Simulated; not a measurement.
Single-point calculation of NaNiO₂ (part 1 of 2)

NaNiO₂ (8 atoms in the cell), computed with DFT PBE+U, scalar-relativistic, plane waves, PAW, Ueff = 5 eV on Ni atom 2 d; Ueff = 5 eV on Ni atom 6 d, spin-polarised.

The structure derives from an entry of the Crystallography Open Database. It belongs to a series of runs on one base structure; here: from atoms, default search. Figures and captions count atoms from 1; the log counts them from 0 in places.

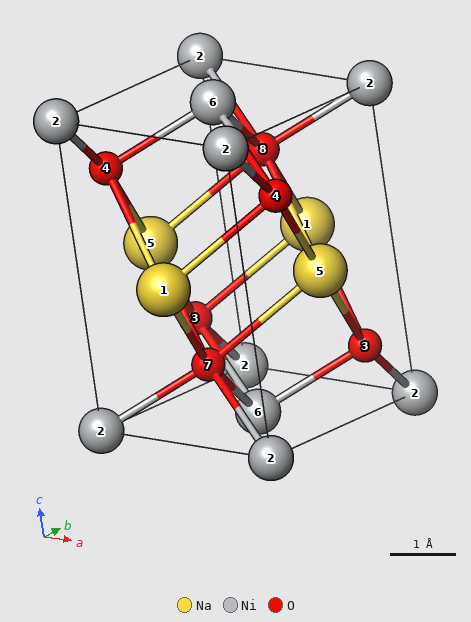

Figure 1. The structure (ball-and-stick view of the reduced cell, seen slightly off an axis; atoms are numbered from 1 in the order of the input). Near neighbours in the crystal (not all of them lie inside the picture): Na has 6 O at 2.29 to 2.34 Å; Ni has 6 O at 1.95 to 2.17 Å; O has 3 Na at 2.29 to 2.34 Å and 3 Ni at 1.95 to 2.17 Å.

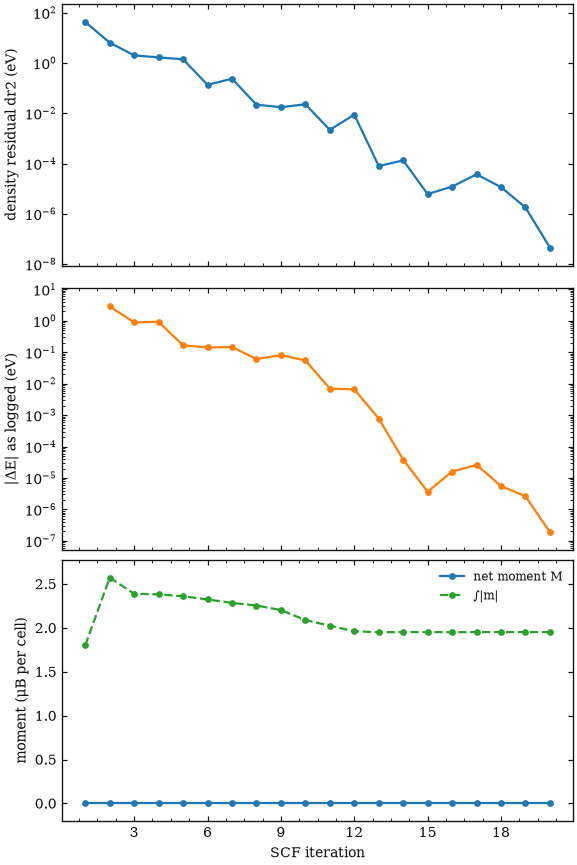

Figure 2. Convergence of the self-consistent field: density residual dr2, size of the energy change and magnetic moment against the SCF iteration. The residual falls unevenly and jumps up by a factor of two or more 2 times on the way down. The net moment stays at 0.0 μB per cell.

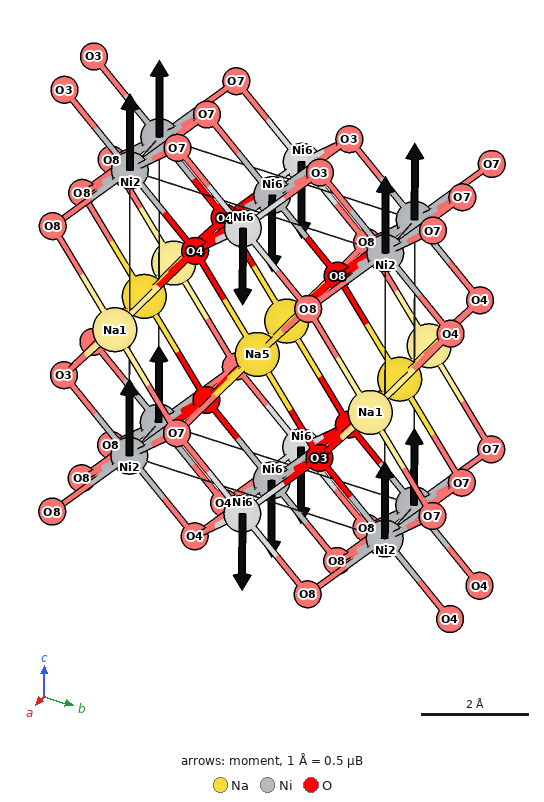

Figure 3. Magnetic moments of the sites as black arrows (ball-and-stick view of the reduced cell, seen slightly off an axis; neighbours outside the cell are drawn fainter; atoms are numbered from 1 in the order of the input); small moments hardly show. The run is collinear, so the axis drawn is arbitrary. Site moments: Ni2 (0.74 μB); Ni6 (−0.74 μB); O8 (0.07 μB); O3, O4 (−0.07 μB); O7 (0.07 μB). They are counted near the atoms and needn't add up to the moment of the cell.

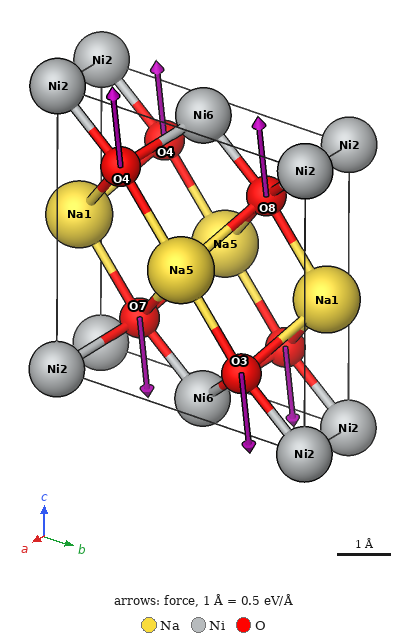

Figure 4. Forces on the atoms as pink arrows (ball-and-stick view of the reduced cell, seen slightly off an axis; atoms are numbered from 1 in the order of the input). The largest act on all 4 O atoms (0.93 eV/Å). The geometry is not a stationary point of this energy.

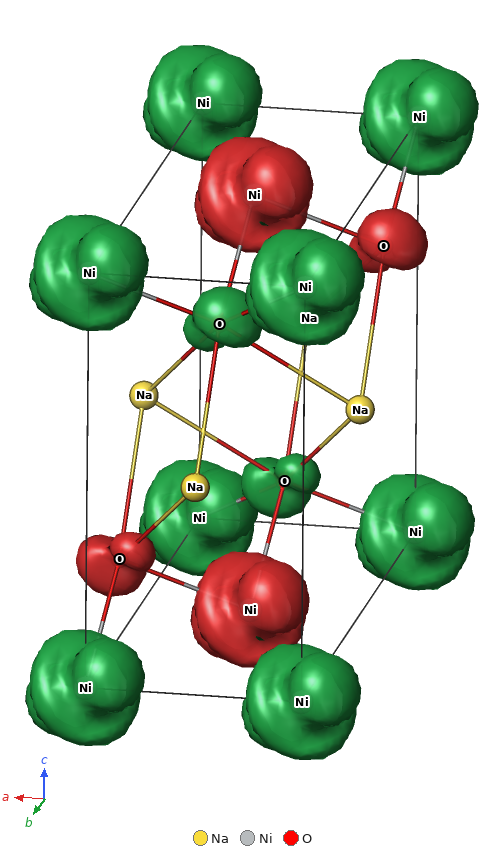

Figure 5. Isosurfaces of the magnetisation density (up minus down) at +0.06 (green) and −0.06 e/Å³ (red), seen at an oblique angle. Sticks mark near contacts. The outline is the cell set on symmetry axes of the magnetic structure. The cell of the calculation (8 atoms) carries 0.0 μB net. The fields are those of the smooth PAW valence density.

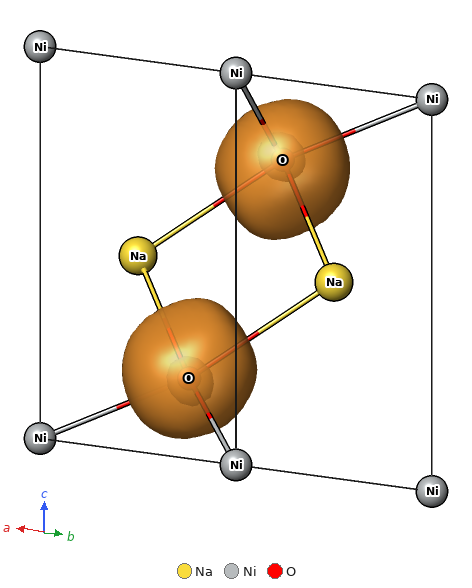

Figure 6. Isosurface of the ELF at 0.65 (orange), seen along [110]. Only the valence region is drawn (cores and ρ < 0.01 e/Å³ removed). Sticks mark near contacts. The outline is the cell set on symmetry axes of the magnetic structure. Along the contacts the grid gives the following. Ni–O (1.95 Å): the ELF is about 0.25 at the midpoint.

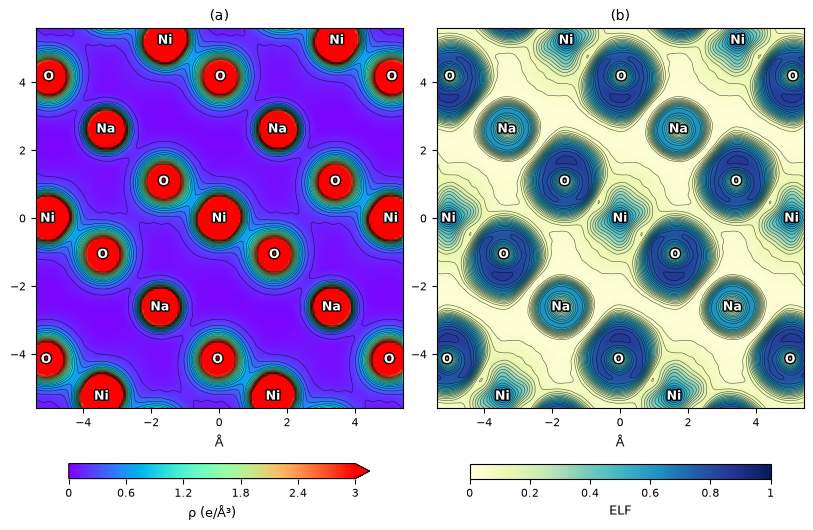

Figure 7. (a) valence pseudo-density; (b) ELF on the (100) plane of the conventional cell of the magnetic structure. Atoms in the plane: Ni, O and Na. Ni–O (1.95 Å): the density is about 0.65 e/Å³ at the midpoint; the ELF is about 0.30 at the midpoint. Na–O (2.29 Å): ρ is about 0.18 e/Å³ halfway; the ELF is about 0.10 at the midpoint, which marks a largely ionic contact. Away from the nuclei the density in this plane falls to 0.03 e/Å³ at its lowest. The strong features right at Ni and Na lie inside the PAW spheres (semicore, d or f shells) and say nothing about bonding.

The input that produced these results follows, with the program's output.

**The input**
```yaml
crystal:
  lattice:
    - [2.6650007, -1.43000038, 0.0]
    - [0.70734018, 1.43000038, 5.23600138]
    - [-3.91532104, 0.0, 10.47200276]
  atoms:
    - { symbol: Na, position: [0.5, 0.5, 0.0] }
    - { symbol: Ni, position: [0.0, 0.0, 0.0], spin: 3.0 }
    - { symbol: O, position: [0.278, 0.278, 0.2585] }
    - { symbol: O, position: [0.722, 0.722, 0.7415] }
    - { symbol: Na, position: [0.5, 0.5, 0.5] }
    - { symbol: Ni, position: [0.0, 0.0, 0.5], spin: -3.0 }
    - { symbol: O, position: [0.278, 0.278, 0.7585] }
    - { symbol: O, position: [0.722, 0.722, 0.2415] }
basis:
  ecutwfc: 420
  ecutrho_ratio: 4
kpoints:
  mp_grid: { grid: [8, 8, 4] }
hamiltonian:
  xc: pbe
  hubbard:
    sites: [{ site: 1, l: d, u_eff: 5.0 }, { site: 5, l: d, u_eff: 5.0 }]
    double_counting: amf
scf:
  occupations: { method: gaussian, width: 0.05 }
output:
  forces: true
  stress: true
  eigenvalues: true
  populations: true
  hubbard: { sites: [{ site: 1, l: d }, { site: 5, l: d }] }
  write_density: true
  write_potential: true
  elf: true
  volumetric_format: npy
magnetization:
  spin_polarized: true
```

Launch command:
```bash
dft run input.yaml --threads 4 --pin off --max-ram 6144MiB --backend cpu --events-out ev --progress --plain --runs-dir out
```

**The program's output**
```
basis.fft_grid_basis auto: the FFT boxes are laid along the combinations [[1, 0, 0], [0, 1, 0], [1, -2, 1]] of the cell's own vectors, 3.024, 5.474 and 5.050 Å long. The dense box has 24×40×36 points. Along the cell's own vectors, as sized, it would have 24×40×75, 2.08 times as many. basis.fft_grid_basis: typed keeps the cell's own vectors: state it where this run's energies or levels are differenced outside the engine with another run's, or held beside a run that keeps those vectors. Those combinations have planes normal to reciprocal vector 3, as the cell's own vectors have. Each planar average written beside output.write_density, output.write_potential has a row for each plane of the box: 36. The volumetric files lie along those combinations, not along the cell's own vectors: a cube or XSF file states them, and fields.json those of NumPy files.
Na: projections on atomic orbitals take those of the free atom [He] 2s2 2p6 3s1, of charge +0.00 (hamiltonian.pseudopotentials.projection_atoms); the dataset's partial waves leave at most 1.8e-8 of an orbital's norm unspanned inside its sphere
Ni: projections on atomic orbitals take those of the free atom [Ne] 3s2 3p6 3d8 4s2, of charge +0.00 (hamiltonian.pseudopotentials.projection_atoms); the dataset's partial waves leave at most 1.6e-6 of an orbital's norm unspanned inside its sphere
O: projections on atomic orbitals take those of the free atom [He] 2s2 2p4, of charge +0.00 (hamiltonian.pseudopotentials.projection_atoms); the dataset's partial waves leave at most 1.9e-8 of an orbital's norm unspanned inside its sphere
Engine: dft, x86_64-unknown-linux-gnu
Pseudopotentials: kind: paw
Pseudopotential: Na, paw, valence charge 9, recommended cutoff 420 eV (normal), Na.paw
Pseudopotential: Ni, paw, valence charge 18, recommended cutoff 420 eV (normal), Ni.paw
Pseudopotential: O, paw, valence charge 6, recommended cutoff 420 eV (normal), O.paw
Functional definition: PBE
  parameter kappa = 0.804
  parameter beta = 0.06672455060314922
  exchange = pbe_x(kappa = kappa, mu = beta*pi^2/3)
  correlation = pbe_c(beta = beta)
Crystal: 8 atoms, lattice volume = 79.817 Å³
Basis set: ecut = 420 eV, 1557 PW (Γ), FFT grids on a1, a2, a1−2a2+a3, exchange–correlation on 48×80×72 points (8 copies of the dense FFT grid, shifted against one another)
Bands: 51, of which v1, the nominal top of the filled ones, is band 39 counted from 1 (38 counted from 0)
Symmetry: 2 space group operations
Space group: P-1 (ITA 2), of the structure as read, at distance tolerance 4.3e-5 Å
Magnetic group: BNS 2.7 (UNI 7), of the structure as read, at distance tolerance 4.3e-5 Å
k-points: 132 of 256
Non-local potential: Na, projectors of the file, l = 0: 3, l = 1: 2, l = 2: 1
Non-local potential: Ni, projectors of the file, l = 0: 3, l = 1: 2, l = 2: 3, l = 3: 1
Non-local potential: O, projectors of the file, l = 0: 2, l = 1: 2, l = 2: 1
PAW form: soft (Blöchl's): semilocal exchange-correlation on the pseudo side does not see the compensation charge
PAW one-centre angular grid: Na, 110 points (default); XC on 64 Gauss nodes
PAW one-centre angular grid: Ni, 590 points (default); XC on 64 Gauss nodes
PAW one-centre angular grid: O, 110 points (default); XC on 64 Gauss nodes
Initial density: superposition of atomic densities (chi_scale 0.1, normalization cell, long waves kept (reshape's long-wave potential 0.10 eV rms))
Starting moments: Σ|m| = 6 μB on 2 of 8 sites
Starting magnetic order: antiferromagnet; a translation exchanges its spin sublattices: spin-degenerate at every k-point
Initial wavefunctions: pseudopotential atomic-orbital guess
Functional: x = pbe(κ = 0.804, μ = 0.2195149727645171), c = pbe(β = 0.06672455060314922)
```

The run behind this (8 atoms in its input) took 12 s (wall time) on 4 threads of Intel Xeon 6975P-C (Granite Rapids), with a peak memory of 1.2 GiB. The host was shared, and the program was a development build.
